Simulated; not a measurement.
**Ca2C: single-point calculation**

System: Ca2C (Fm-3m, 3 atoms in the cell).
Method: DFT PBE, scalar-relativistic, plane waves, PAW, no spin polarisation.

The structure was made by swapping elements on the sites of another compound; it need not be a known phase. It belongs to a series of runs on one base structure; here: band edges sought over the zone.

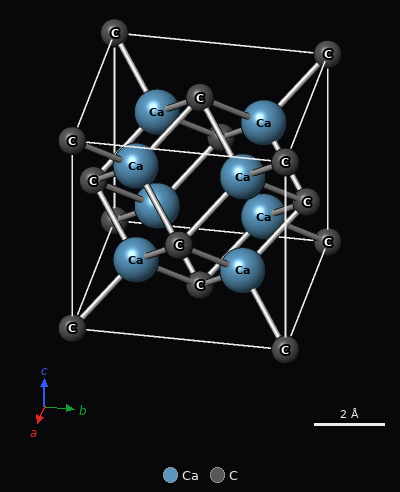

Figure 1. The structure (ball-and-stick view of the cell 4 times as large as that of the calculation, set on its symmetry axes, seen at an oblique angle).

### Input
```yaml
crystal:
  lattice:
    - [0.0, 3.142506708, 3.142506708]
    - [3.142506708, 0.0, 3.142506708]
    - [3.142506708, 3.142506708, 0.0]
  atoms:
    - { symbol: Ca, position: [0.75, 0.75, 0.75] }
    - { symbol: Ca, position: [0.25, 0.25, 0.25] }
    - { symbol: C, position: [0.0, 0.0, 0.0] }
basis:
  ecutwfc: 420
kpoints:
  mp_grid: { grid: [10, 10, 10] }
  band_path: { path: [VBM, CBM], npoints: 2 }
hamiltonian:
  xc: pbe
scf:
  occupations: { method: gaussian, width: 0.01 }
output:
  forces: true
  stress: true
  eigenvalues: true
checkpoint:
  read: start.run
  write: ck
  compress: false
  write_wavefunctions: false
  write_every: 100000
```

Run on 1 thread of an x86-64 CPU, shared host.

Launch command:
```bash
dft run input.yaml --threads 1 --pin off --max-ram 1331MiB --backend cpu --events-out ev --progress --plain --runs-dir out
```

### The program's output
```
Engine: dft, x86_64-unknown-linux-gnu
Pseudopotentials: kind: paw
Pseudopotential: Ca, paw, valence charge 10, recommended cutoff 420 eV (normal), Ca.paw
Pseudopotential: C, paw, valence charge 4, recommended cutoff 420 eV (normal), C.paw
Functional definition: PBE
  parameter kappa = 0.804
  parameter beta = 0.06672455060314922
  exchange = pbe_x(kappa = kappa, mu = beta*pi^2/3)
  correlation = pbe_c(beta = beta)
Crystal: 3 atoms, lattice volume = 62.067 Å³
Basis set: ecut = 420 eV, 1243 PW (Γ), exchange–correlation on 60×60×60 points (8 copies of the dense FFT grid, shifted against one another)
Bands: 16, of which v1, the nominal top of the filled ones, is band 12 counted from 1 (11 counted from 0)
Symmetry: 48 space group operations
Space group: Fm-3m (ITA 225), of the structure as read, at distance tolerance 4.0e-5 Å
k-points: 47 of 1000
Non-local potential: Ca, projectors of the file, l = 0: 3, l = 1: 2, l = 2: 2
Non-local potential: C, projectors of the file, l = 0: 2, l = 1: 2, l = 2: 1
PAW form: soft (Blöchl's): semilocal exchange-correlation on the pseudo side does not see the compensation charge
PAW one-centre angular grid: Ca, 110 points (default); XC on 64 Gauss nodes
PAW one-centre angular grid: C, 110 points (default); XC on 64 Gauss nodes
Initial density: read from a saved state, or passed on in memory by an earlier SCF of this step, an earlier step, the calling program or the single point that the run made first
Initial wavefunctions: pseudopotential atomic-orbital guess
Functional: x = pbe(κ = 0.804, μ = 0.2195149727645171), c = pbe(β = 0.06672455060314922)
iter 1 solved again at ethr=1.29e-6 eV; its pass at ethr=3.10e-3 eV (dr2=3.09e-4 eV) is discarded
SCF iter   1: F=—  HF=-3883.657451 eV  |F-HF|=—  |Δ(HF+E_count)|=         —  Δρ=5.54e-7  dr2=1.29e-10  ethr=1.29e-6  ⟨swp⟩=2.2  Hψ=6430  notcnv=0
eigensolver tolerance schedule: the retry pair's looser diagonalisation over-reported the residual by 2406419.08 of it (diagonalisation noise at an unbounded share of the residual, at the tolerance the schedule requests for it); recorded, not acted on — ethr = c·dr2/N_el stays at c = 1.0e-1
preconditioner: auto → none  [insulator: Δε(μ)=0.225 eV  Ē_g=5.450 eV  σ=0.010 eV  W_gap=1.00  n_scr=14 (ndim 8)  ℏωp=13.3 eV  f_vac=0.000  D(μ)=0.00/eV (n_scr^D=0)  ε∞_Penn≈7.0]
SCF iter   2: F=—  HF=-3883.657450 eV  |F-HF|=—  |Δ(HF+E_count)|=   1.09e-6  Δρ=8.87e-7  dr2=7.63e-10  ethr=1.00e-12  ⟨swp⟩=6.4  Hψ=3529  notcnv=0
SCF iter   3: F=-3883.657450 eV  HF=-3883.657450 eV  |F-HF|=2.36e-11  |Δ(HF+E_count)|=  1.07e-10  Δρ=4.58e-7  dr2=1.07e-10  ethr=1.00e-12  ⟨swp⟩=1.0  Hψ=1867  notcnv=0
SCF 1 converged in 3 iterations: F = -3883.657450 eV  dr2 = 1.07e-10
  greatest PAW one-centre occupation: 0.995 electrons in one spin orbital (limit 2), on the Ca atom at site 1 (counted from 0), in its partial waves of l = 0
NSCF: frozen V_eff on 16 k-points
NSCF: frozen V_eff on 16 k-points
NSCF: frozen V_eff on 16 k-points
NSCF: frozen V_eff on 1 k-points
NSCF: frozen V_eff on 3 k-points
NSCF: frozen V_eff on 3 k-points
NSCF: frozen V_eff on 3 k-points
NSCF: frozen V_eff on 3 k-points
NSCF: frozen V_eff on 3 k-points
NSCF: frozen V_eff on 3 k-points
SCF converged after 3 iterations
Free energy (F): -3883.657450 eV
Harris-Foulkes:  -3883.657450 eV  (|F-HF|=2.36e-11)
Internal energy: -3883.657450 eV  (E = F + TS)
E sigma→0 (E₀):  -3883.657450 eV
Fermi energy:    7.662066 eV
--- Per-component energies (eV) ---
  E_band       = -256.432722
  E_kinetic    = 641.666619
  E_local      = -1505.776914  (includes V_loc(G=0)·N_el)
  E_nonlocal   = 154.093113
  E_hartree    = 495.070007
  E_xc         = -322.472660
  E_vxc        = -401.887788  (∫ρ·V_xc dr)
  E_paw        = -1815.105448  (= ΣΔE_a)
  E_vpaw       = -134.667635  (= ΣTr[D̂ρ^β])
  E_aug_tail   = -0.000007  (compensation charges beyond the density's cutoff)
  E_ewald      = -1531.132160
  E_smearing   = -0.000000  (= −TS)
  E_closure    = 0.000000  (closes the sum)
  Σ components = -3883.657450   (vs F -3883.657450, Δ=0.00e0)
--- Forces (eV/Å), atoms counted from 1 ---
  atom   1  Ca     0.00000000     0.00000000    -0.00000000
  atom   2  Ca     0.00000000     0.00000000    -0.00000000
  atom   3  C     -0.00000000     0.00000000    -0.00000000
  max |Σ_I F_I| component: 5.55e-17 eV/Å
--- Stress (GPa, compression-positive) ---
       -0.003436       0.000000      -0.000000
        0.000000      -0.003436      -0.000000
       -0.000000      -0.000000      -0.003436
  P = ⅓ Tr σ = -0.0034 GPa (-0.034 kbar)
--- Band table (eV; the first three rows and the last of 47) ---
  k-point 0: bands = ["-32.7826", "-32.5807", "-13.9435", "-13.9435", "-13.9435", "-13.5247", "-13.5247", "-13.5247", "-0.7891", "6.5220", "6.5220", "6.5220", "8.3151", "9.4266", "9.4266", "13.2916"]
  k-point 1: bands = ["-32.7775", "-32.5854", "-13.9378", "-13.9346", "-13.9346", "-13.5413", "-13.5363", "-13.5363", "-0.7320", "6.2690", "6.5760", "6.5760", "8.7766", "9.4844", "9.4844", "12.7648"]
  k-point 2: bands = ["-32.7626", "-32.5993", "-13.9204", "-13.9082", "-13.9082", "-13.5870", "-13.5695", "-13.5695", "-0.5821", "5.9013", "6.7230", "6.7230", "9.6595", "9.6595", "9.6937", "12.0402"]
  k-point 46: bands = ["-32.6888", "-32.6681", "-14.1138", "-14.0739", "-13.8453", "-13.6692", "-13.4482", "-13.4321", "-0.0482", "6.1541", "6.7406", "7.3583", "8.0924", "10.4812", "10.5614", "11.7929"]
```

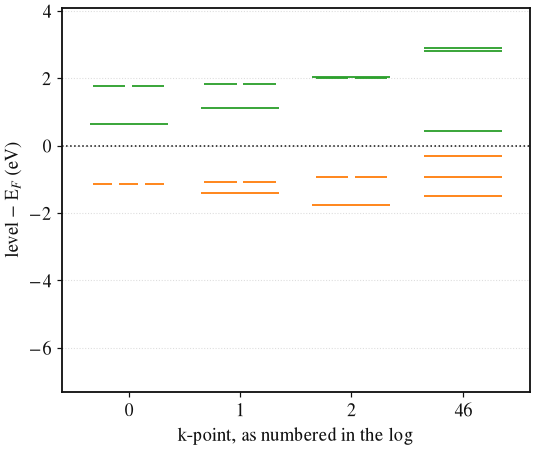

Figure 2. Kohn–Sham levels near the Fermi level (dotted) at the few k-points that the log prints; levels within 0.02 eV of each other stand side by side. Among these points the highest filled and lowest empty levels are 0.73 eV apart; the gap on the full mesh, 0.23 eV, has an edge at a point that isn't printed.

### Summary

```json
{"quantity": "outcome", "value": "converged"}
{"quantity": "space group (tolerance 0.01 Å)", "value": "Fm-3m (225)"}
{"quantity": "electrons treated", "value": "24"}
{"quantity": "free energy", "value": "−3883.6574 eV"}
{"quantity": "Fermi energy", "value": "7.662 eV"}
{"quantity": "gap on the k-point mesh", "value": "0.23 eV"}
{"quantity": "gap on the band path", "value": "0.23 eV"}
{"quantity": "pressure", "value": "0.00 GPa"}
{"quantity": "largest force (length of the vector)", "value": "under 0.001 eV/Å"}
{"quantity": "wall time", "value": "3.7 s"}
{"quantity": "peak memory", "value": "0.46 GiB"}
```
